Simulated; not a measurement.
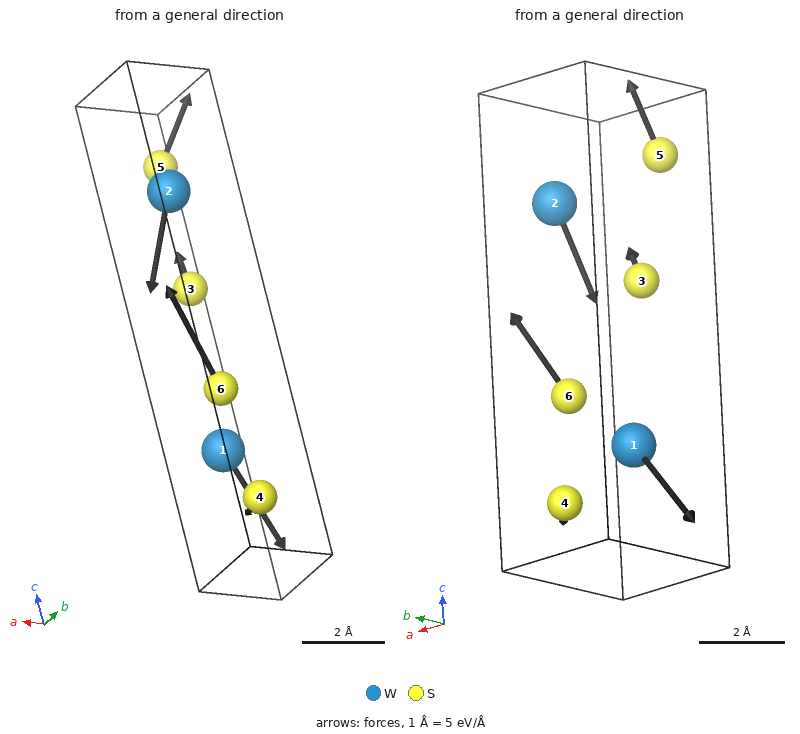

Shown here is a spheres-only view of the crystal, taken from two general directions. Lines trace the edges of the cell (the run's own, in a reduced setting). The arrows are the computed forces on the atoms.

System: WS₂. All computed values are from DFT PBE+D3(BJ), scalar-relativistic, plane waves, PAW. Settings: E_cut = 420 eV, k-points about 0.19 Å⁻¹ apart, Gaussian smearing of 0.05 eV, no spin polarisation.

**Could this be the end point of a relaxation?**

No. The atoms still feel forces of up to about 13 eV/Å, far above a usual threshold of 0.01 to 0.03 eV/Å.

Origin of the cell: a structure as deposited in the Crystallography Open Database. The cell was then strained or its atoms displaced on purpose. The program was used for an electronic-structure calculation on it.

The PBE+D3(BJ) single point behind this (6 atoms in its input) took 26 s on 2 threads of Intel Xeon 6975P-C (Granite Rapids), with a peak memory of 1 GiB. The host was shared, and the program was a development build.
